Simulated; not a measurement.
## Where O_i (8-fold void) puts its levels in the gap of CaO (Fm-3m)

Aim: at which Fermi levels does O_i (8-fold void) in CaO (Fm-3m) change its charge? The model is a cell of 54 host atoms with 1 O put in.

Main program and level: unnamed code; place-levels on r2SCAN runs: charge-transition levels and formation energies with image-charge correction and potential alignment at the atomic sites; PAW set soft_1.

## (1) Starting point

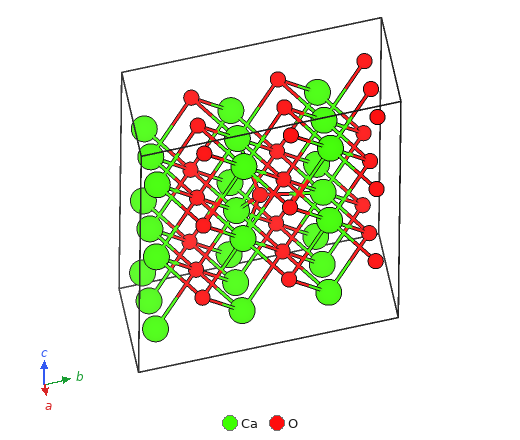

Start, viewed slightly off an axis; calcium green, oxygen red. Bonds to atoms that aren't drawn are left out.

The cell holds 55 atoms: 27 Ca and 28 O. Its edges and angles: a = 10.173 Å, b = 10.173 Å, c = 10.173 Å, α = 60.0°, β = 60.0°, γ = 60.0°. It derives from CaO (space group Fm-3m). Nearest the centre at fractional (0.083, 0.750, 0.750): O55 at 0.00 Å, O54 at 2.08 Å, Ca17 at 2.08 Å, Ca5 at 2.08 Å, O16 at 2.08 Å, O12 at 2.08 Å, Ca13 at 2.08 Å, Ca35 at 2.08 Å.

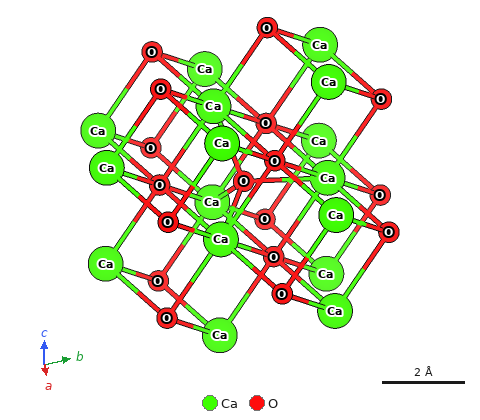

The atoms within 5 Å of the centre.

Screening for the image-charge correction: ε∞ = 3.85, ε0 = 16.67, computed on the host (DFPT, PBEsol, on the r2SCAN cell), and a cell off the functional's own equilibrium shifts the ionic part.

The cell's shortest repeat is 10.2 Å.

## (2) The runs of each charge state

A transition level is the Fermi level at which two charge states cost the same, so each charge needs its own total energy, at its own relaxed structure.

Each atom starts 0.05 Å or so off its site in a random direction: a symmetric start keeps its symmetry, and would miss off-centre moves and Jahn–Teller distortions. Forces are taken at one point at (¼, ¼, ¼). The cell holds 2 electrons more than the neutral one, with a uniform background that keeps it neutral on the whole.

The sampling was tested on the host first: at the k-points planned (1x1x1 shifted 0.25 0.25 0.25) its energy lies 0.005 eV an atom from the dense-mesh value, under the bound of 0.02 eV set for this test; that bounds the host's error, not the defect's.

One state's input; the others differ in charge, spin, start and seed, and in occupations where the table says so.

qm2.relax/input.yaml

```yaml
crystal:
  lattice:
    - [0.0, 7.19307716, 7.19307716]
    - [7.19307716, 0.0, 7.19307716]
    - [7.19307716, 7.19307716, 0.0]
  atoms:
    - { symbol: Ca, position: [0.0, 0.0, 0.0] }
    - { symbol: O, position: [0.16666667, 0.16666667, 0.16666667] }
    - { symbol: Ca, position: [0.0, 0.0, 0.33333333] }
[... 1 atom line left out ...]
    - { symbol: Ca, position: [0.0, 0.0, 0.66666667] }
[... 1 atom line left out ...]
    - { symbol: Ca, position: [0.0, 0.33333333, 0.0] }
[... 2 atom lines left out ...]
    - { symbol: O, position: [0.16666667, 0.5, 0.5] }
[... 1 atom line left out ...]
    - { symbol: O, position: [0.16666667, 0.5, 0.83333333] }
    - { symbol: Ca, position: [0.0, 0.66666667, 0.0] }
[... 2 atom lines left out ...]
    - { symbol: O, position: [0.16666667, 0.83333333, 0.5] }
    - { symbol: Ca, position: [0.0, 0.66666667, 0.66666667] }
    - { symbol: O, position: [0.16666667, 0.83333333, 0.83333333] }
[... 16 atom lines left out ...]
    - { symbol: Ca, position: [0.33333333, 0.66666667, 0.66666667] }
[... 1 atom line left out ...]
    - { symbol: Ca, position: [0.66666667, 0.0, 0.0] }
[... 2 atom lines left out ...]
    - { symbol: O, position: [0.83333333, 0.16666667, 0.5] }
    - { symbol: Ca, position: [0.66666667, 0.0, 0.66666667] }
    - { symbol: O, position: [0.83333333, 0.16666667, 0.83333333] }
[... 1 atom line left out ...]
    - { symbol: O, position: [0.83333333, 0.5, 0.16666667] }
[... 3 atom lines left out ...]
    - { symbol: O, position: [0.83333333, 0.5, 0.83333333] }
    - { symbol: Ca, position: [0.66666667, 0.66666667, 0.0] }
[... 2 atom lines left out ...]
    - { symbol: O, position: [0.83333333, 0.83333333, 0.5] }
[... 1 atom line left out ...]
    - { symbol: O, position: [0.83333333, 0.83333333, 0.83333333] }
    - { symbol: O, position: [0.083333, 0.75, 0.75] }
  host:
    repeats: [3, 3, 3]
    atoms:
      - { symbol: Ca, position: [0.0, 0.0, 0.0] }
      - { symbol: O, position: [0.5, 0.5, 0.5] }
total_charge: -2
basis:
  ecutwfc: 500
  xc_grid: 2
hamiltonian:
  xc: r2scan
  pseudopotentials: { kind: paw, paw: { folder: soft_1 } }
kpoints:
  mp_grid: { grid: [1, 1, 1], shift: [0.25, 0.25, 0.25] }
scf:
  occupations: { method: fixed }
  max_iter: 60
output:
  forces: true
  charged_corrections:
    epsilon: 3.85
    static_epsilon: 16.67
    defect_position: [0.083333, 0.75, 0.75]
relax:
  f_tol: 0.02
  max_steps: 80
  random_displacement: { amplitude: 0.05, seed: 7809 }
checkpoint:
  write: "../qm2.relax.run"
  compress: false
  write_wavefunctions: true
  write_every: 100000
```

On the command line:

```
$ dft run input.yaml --threads 4 --pin off --max-ram 15073MiB --backend cpu --events-out ev --progress --plain --runs-dir out
```

The relaxed structure is kept and the sampling changed to a 2×2×2 shifted mesh.

The run of this state that the levels use, under r2SCAN:

qm2.point/input.yaml

```yaml
crystal:
  checkpoint: "../qm2.relax.run"
  host: checkpoint
total_charge: -2
basis:
  ecutwfc: 500
  xc_grid: 2
hamiltonian:
  xc: r2scan
  pseudopotentials: { kind: paw, paw: { folder: soft_1 } }
kpoints:
  mp_grid: { grid: [2, 2, 2], shift: [0.5, 0.5, 0.5] }
scf:
  occupations: { method: fermi_dirac, width: 0.01 }
  max_iter: 60
output:
  forces: true
  eigenvalues: true
  charged_corrections:
    epsilon: 3.85
    static_epsilon: 16.67
    defect_position: [0.083333, 0.75, 0.75]
  eigenstates: { localisation: true }
  populations: true
checkpoint:
  read: "../qm2.relax.run"
  write: "../qm2.point.run"
  compress: false
  write_wavefunctions: false
  write_every: 100000
```

Relaxations under r2SCAN at one point at (¼, ¼, ¼); times on 4 threads of Arm Neoverse V1, shared host:

```tsv
charge	moment (μB)	occupations	outcome	steps	largest displacement against the far atoms (Å)	time
−2	0	fixed	converged	6	0.41	99 s
−2	2	fixed	converged	11	0.47	6.7 min
−1	1	fixed	converged	12	0.46	6.8 min
0	0	fixed	not converged	-	-	69 s
0	0	fermi-dirac	converged	14	1.55	4.1 min
0	2	fixed	converged	8	0.35	4.6 min
+1	1	fixed	converged	25	1.56	16 min
```

Single points under r2SCAN at a 2×2×2 shifted mesh; times on 4 threads of Arm Neoverse V1, shared host:

```tsv
charge	moment (μB)	occupations	outcome	time
−2	0	fermi-dirac	converged	99 s
−2	2	fermi-dirac	converged	4 min
−1	1	fermi-dirac	converged	4.5 min
0	0	fermi-dirac	converged	1.8 min
0	2	fermi-dirac	converged	4.4 min
+1	1	fermi-dirac	converged	5.7 min
```

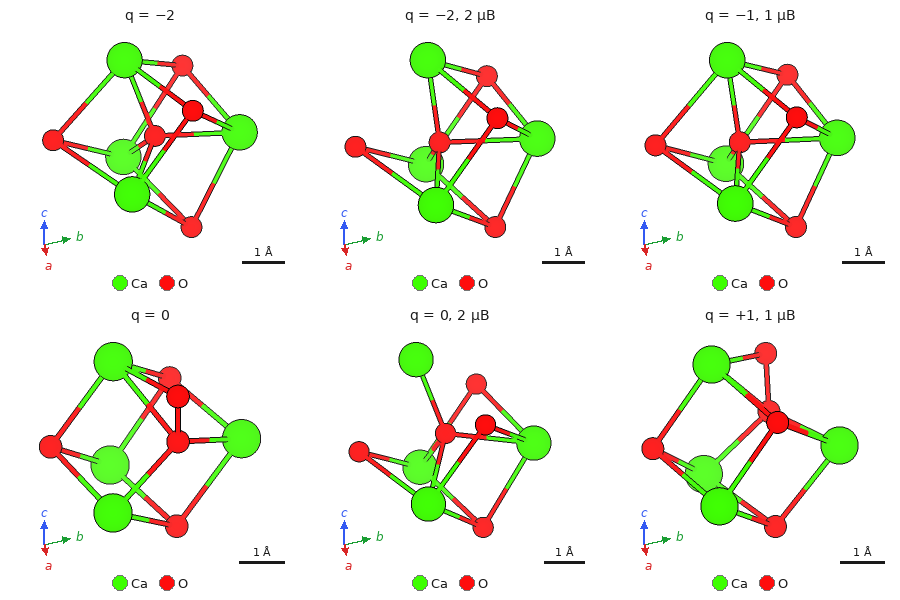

The structures near the centre after relaxation with r2SCAN, by charge.

Distances (Å) from O55 to the nearest atoms after relaxation with r2SCAN:

```tsv
charge	moment (μB)	1.	2.	3.	4.	5.	6.
−2	0	Ca 2.06	Ca 2.06	Ca 2.06	Ca 2.06	O 2.48	O 2.48
−2	2	O 2.04	Ca 2.09	Ca 2.09	Ca 2.10	Ca 2.37	O 2.54
−1	1	O 2.04	Ca 2.08	Ca 2.09	Ca 2.09	Ca 2.36	O 2.54
0	0	O 1.44	Ca 2.17	Ca 2.17	Ca 2.41	Ca 2.43	O 2.73
0	2	Ca 2.07	O 2.20	O 2.21	O 2.21	Ca 2.23	Ca 2.24
+1	1	O 1.38	Ca 2.19	Ca 2.19	Ca 2.46	Ca 2.46	O 2.75
```

## (3) Levels against the band edges, r2SCAN

A charged cell interacts with its images and the background, and its potential has another zero than the host's. place-levels removes the first by a point-charge model, screened by the static dielectric constant since the ions have relaxed around the charge, and the second by comparing potentials at atoms far from the defect.

The host is a run of the defect-free crystal in the same cutoffs, grids and k-points, so that basis and sampling errors cancel in part in the differences. The host is run in a cell of 2 atoms on a matching mesh. Its band edges are searched through the zone by a band path, so the gap is smaller than, or equal to, that on the mesh. Chemical potentials are energies per atom of O (O2 molecule), run with the same functional and cutoff.

levels.point.yaml

```yaml
host:
  run: host.point.run
states: [qm2.point.run, qm2_M2.point.run, qm1_M1.point.run, q0.point.run, q0_M2.point.run, qp1_M1.point.run]
geometry_from:
  qm2.point.run: qm2.relax.run
  qm2_M2.point.run: qm2_M2.relax.run
  qm1_M1.point.run: qm1_M1.relax.run
  q0.point.run: q0.relax_smeared.run
  q0_M2.point.run: q0_M2.relax.run
  qp1_M1.point.run: qp1_M1.relax.run
chemical_potentials:
  O:
    energy: -565.989614
    dataset: <sha256 of the dataset>
epsilon: 3.85
static_epsilon: 16.67
vertical:
  - { from: qm2.point.run, to: qm2.point_neutral.run }
  - { from: qm2_M2.point.run, to: qm2_M2.point_neutral.run }
  - { from: qm1_M1.point.run, to: qm1_M1.point_neutral.run }
  - { from: qp1_M1.point.run, to: qp1_M1.point_neutral.run }
```

On the command line:

```
$ dft place-levels levels.point.yaml -- --threads 4 --pin off --max-ram 15073MiB
```

Numbers of over 12 decimals in the logs are rounded to 6 here.

The log of the run:

```text
[... repeated set-up lines and file paths are left out, and long positions are rounded to six places ...]
(+1/0) 0.000 eV above the valence edge (-0.141 eV without the band-filling correction), 4.197 eV under the conduction edge
(0/-1) 2.938 eV above the valence edge, 1.259 eV under the conduction edge; not on the lower envelope
(-1/-2) 2.325 eV above the valence edge, 1.873 eV under the conduction edge; not on the lower envelope
(0/-2) 2.631 eV above the valence edge, 1.566 eV under the conduction edge: charges between them are lowest nowhere
formation energy of charge +1: +1.320 eV with the Fermi level at the valence edge
formation energy of charge 0: +1.320 eV with the Fermi level at the valence edge
formation energy of charge -1: +4.258 eV with the Fermi level at the valence edge
formation energy of charge -2: +6.583 eV with the Fermi level at the valence edge
vertical -2 to 0: no energy, since no alignment is typed
  the change from vertical[0].from (qm2.point.run) to vertical[0].to (qm2.point_neutral.run): by its potential at epsilon 3.85 it stands at 0.135 0.802 0.802, with an rms radius of about 2.9 Å (1.7 1.7 1.7 Å across the planes of the cell's vectors); [...]
vertical -2 to 0: no energy, since no alignment is typed
  the change from vertical[1].from (qm2_M2.point.run) to vertical[1].to (qm2_M2.point_neutral.run): by its spins about the atoms it stands at 0.134 0.599 0.802, with an rms radius of about 2.9 Å (1.5 1.9 1.5 Å across the planes of the cell's vectors); [...]
vertical -1 to 0: no energy, since no alignment is typed
  the change from vertical[2].from (qm1_M1.point.run) to vertical[2].to (qm1_M1.point_neutral.run): by its spins about the atoms it stands at 0.135 0.601 0.801, with an rms radius of about 2.0 Å (0.9 1.5 0.9 Å across the planes of the cell's vectors); [...]
vertical +1 to 0: no energy, since no alignment is typed
  the change from vertical[3].from (qp1_M1.point.run) to vertical[3].to (qp1_M1.point_neutral.run): by its potential at epsilon 3.85 it stands at 0.839 0.832 0.831, with an rms radius of about 3.3 Å (2.0 1.8 2.0 Å across the planes of the cell's vectors); [...]
  edges by r2scan, gap 4.197 eV; the host is sampled to repeats of 20.35 Å
  the defect's cells are sampled to repeats of 20.35 Å, like sampling
  charge +1: -65212.4972 eV with its correction of +0.234 eV, at epsilon 16.67, aligned at sites: +0.0961 eV, mean over 22 atomic sites at or beyond 5.09 Å from the defect at [0.0833, 0.7500, 0.7500], with +0.000000 for the charge's moments and without [...]
  states[5] (qp1_M1.point.run): levels filled in part (TS 0.006 eV): its energy is of no whole electron's
  charge 0: +0.000 eV for its dipole among its images, +0.000 omitted
  charge -1: -65194.8258 eV with its correction of +0.055 eV, at epsilon 16.67, aligned at sites: +0.0831 eV, mean over 22 atomic sites at or beyond 5.09 Å from the defect at [0.0833, 0.7500, 0.7500], with +0.000000 for the charge's moments and without [...]
  charge -2: -65185.0641 eV with its correction of +0.452 eV, at epsilon 16.67, aligned at sites: +0.0495 eV, mean over 22 atomic sites at or beyond 5.09 Å from the defect at [0.0833, 0.7500, 0.7500], with +0.000000 for the charge's moments and without [...]
  charge 0: states[4] (q0_M2.point.run) stands 1.834 eV higher, with a moment of 2.00 μB against 0.00
  charge -2: states[1] (qm2_M2.point.run) stands 2.515 eV higher, with a moment of 2.00 μB against 0.00
  states[1] (qm2_M2.point.run): levels filled in part (TS 0.001 eV): its energy is of no whole electron's
  of states[5] (qp1_M1.point.run): it parts from the run at its places by a charge that spreads by about 2 Å along one vector (1.4 Å or more is wide), by its potential at epsilon 3.85, taken for that of held ions (one typed too small widens it), where the [...]
  of states[3] (q0.point.run): its displacements don't fall off away from the defect: farther atoms stand 0.041 Å off the host's places. [...]
  of states[2] (qm1_M1.point.run): it parts from the run at its places by a charge that spreads by about 1.5 Å along one vector (1.4 Å or more is wide), by the spins about the atoms, where the cell does not tell a trapped carrier from a band state. [...]
  of states[0] (qm2.point.run): it parts from the run at its places by a charge that spreads by about 1.7 Å along one vector (1.4 Å or more is wide), by its potential at epsilon 3.85, taken for that of held ions (one typed too small widens it), where the cell [...]
  of states[4] (q0_M2.point.run): its displacements don't fall off away from the defect: farther atoms stand 0.014 Å off the host's places. [...]
  of states[1] (qm2_M2.point.run): it parts from the run at its places by a charge that spreads by about 1.9 Å along one vector (1.4 Å or more is wide), by the spins about the atoms, where the cell does not tell a trapped carrier from a band state. [...]
  of vertical[0].from (qm2.point.run): its displacements don't fall off away from the defect: farther atoms stand 0.022 Å off the host's places. [...]
  vertical[0].to (qm2.point_neutral.run): levels filled in part (TS 0.021 eV): its energy is of no whole electron's
  of vertical[0].to (qm2.point_neutral.run): its displacements don't fall off away from the defect: farther atoms stand 0.022 Å off the host's places. [...]
  vertical[1].from (qm2_M2.point.run): levels filled in part (TS 0.001 eV): its energy is of no whole electron's
  of vertical[1].from (qm2_M2.point.run): its displacements don't fall off away from the defect: farther atoms stand 0.02 Å off the host's places. [...]
  of vertical[1].to (qm2_M2.point_neutral.run): its displacements don't fall off away from the defect: farther atoms stand 0.02 Å off the host's places. [...]
  of vertical[2].from (qm1_M1.point.run): its displacements don't fall off away from the defect: farther atoms stand 0.018 Å off the host's places. [...]
  of vertical[2].to (qm1_M1.point_neutral.run): its displacements don't fall off away from the defect: farther atoms stand 0.018 Å off the host's places. [...]
  vertical[3].from (qp1_M1.point.run): levels filled in part (TS 0.006 eV): its energy is of no whole electron's
  of vertical[3].from (qp1_M1.point.run): its displacements don't fall off away from the defect: farther atoms stand 0.039 Å off the host's places. [...]
  of vertical[3].to (qp1_M1.point_neutral.run): its displacements don't fall off away from the defect: farther atoms stand 0.039 Å off the host's places. [...]
```

Wall time 0.65 s (4 threads of Arm Neoverse V1, shared host).

Under r2SCAN the gap is 4.20 eV, (+1/0) 0.00 (with band filling), (0/−1) 2.94, (−1/−2) 2.32 eV; the steps are inverted, so the lowest state changes at (0/−2) 2.63 eV.

Levels between the charges placed, in eV above the valence top:

```tsv
	gap (eV)	(+1/0)	(0/−1)	(−1/−2)
r2SCAN	4.20	0.00	2.94	2.32
```

Corrections by state:

```tsv
charge	moment (μB)	image terms and alignment (eV)	band filling (eV)	ε used	over the lowest of its charge, as the program ranks them, band filling apart (eV)
+1	1.0	0.234	-0.141	16.67	0.000
0	0.0	0.000	-	-	0.000
−1	1.0	0.055	-	16.67	0.000
−2	0.0	0.452	-	16.67	0.000
0	2.0	0.000	-	-	1.834
−2	2.0	0.270	-	16.67	2.515
```

The charged structures listed were also run neutral, and place-levels reads from each pair, by the potential or the spins, how wide the charge is by which they differ; that can be the carrier of either run.

```tsv
charge	rms radius (Å)	spread where it is widest against the cell (Å)	wide from (Å)	reading
+1	3.3	2.00	1.44	wide
−1	2.0	1.50	1.44	wide
−2	2.9	1.69	1.44	wide
```

The neutral runs of these pairs need not share the spin of the lowest neutral state, and very wide values only mean spread over the cell.

From the program's caveats on the states, each cut to its opening words:

- charge +1 (1 μB): it parts from the run at its places by a charge that spreads by about 2 Å along one vector (1.4 Å or more is wide), by its potential at epsilon 3.85, taken for [...]
- charge +1 (1 μB): a band-filling correction moves a carrier to the host's band edge, which changes its energy by -0.141 eV
- charge +1 (1 μB): its alignment with the host at atomic sites is doubtful: the mean over the far sites moves by +0.0694 eV from their farther parts to their nearer, more than [...]
- charge +1 (1 μB): its displacements don't fall off away from the defect: farther atoms stand 0.039 Å off the host's places
- charge +1 (1 μB), −1 (1 μB), 0 (2 μB), −2 (2 μB): flagged: stability check not made
- charge 0: its displacements don't fall off away from the defect: farther atoms stand 0.041 Å off the host's places
- charge −1 (1 μB): it parts from the run at its places by a charge that spreads by about 1.5 Å along one vector (1.4 Å or more is wide), by the spins about the atoms, where the [...]
- charge −1 (1 μB): its displacements don't fall off away from the defect: farther atoms stand 0.018 Å off the host's places
- charge −2: it parts from the run at its places by a charge that spreads by about 1.7 Å along one vector (1.4 Å or more is wide), by its potential at epsilon 3.85, taken [...]
- charge −2: its displacements don't fall off away from the defect: farther atoms stand 0.022 Å off the host's places
- charge 0 (2 μB): its displacements don't fall off away from the defect: farther atoms stand 0.014 Å off the host's places
- charge −2 (2 μB): it parts from the run at its places by a charge that spreads by about 1.9 Å along one vector (1.4 Å or more is wide), by the spins about the atoms, where the [...]
- charge −2 (2 μB): its displacements don't fall off away from the defect: farther atoms stand 0.02 Å off the host's places
- charge −2 (2 μB): its moments are held at its close (magnetization.spin_locking), by a field of 0.934 eV a Bohr magneton, and its energy and levels are of the state that this [...]

The host's formation energy from the elements is -3.216 eV per atom; it sets how far the chemical potentials can move.

(Continued in part 2 of 2.)

[Logs are printed without paths, hosts, clocks, repeated set-up lines and the standing remarks that a program may print on its own settings, such as how far it seeks lower states.]

[Hosts, paths, dates, database ids (printed as entryN), source tags and the programs' standing remarks are cut or masked in the printed files.]

[Where a table of states has a column of steps, it counts the stored structures, which are thinned; the runs took as many ionic steps or more.]

[A defect's name tells the site on which it was built; relaxed atoms can leave that site.]

[For some hosts the program warned that the k-mesh of the response run may be too coarse for force constants and the static dielectric constant; such warnings are not shown here.]
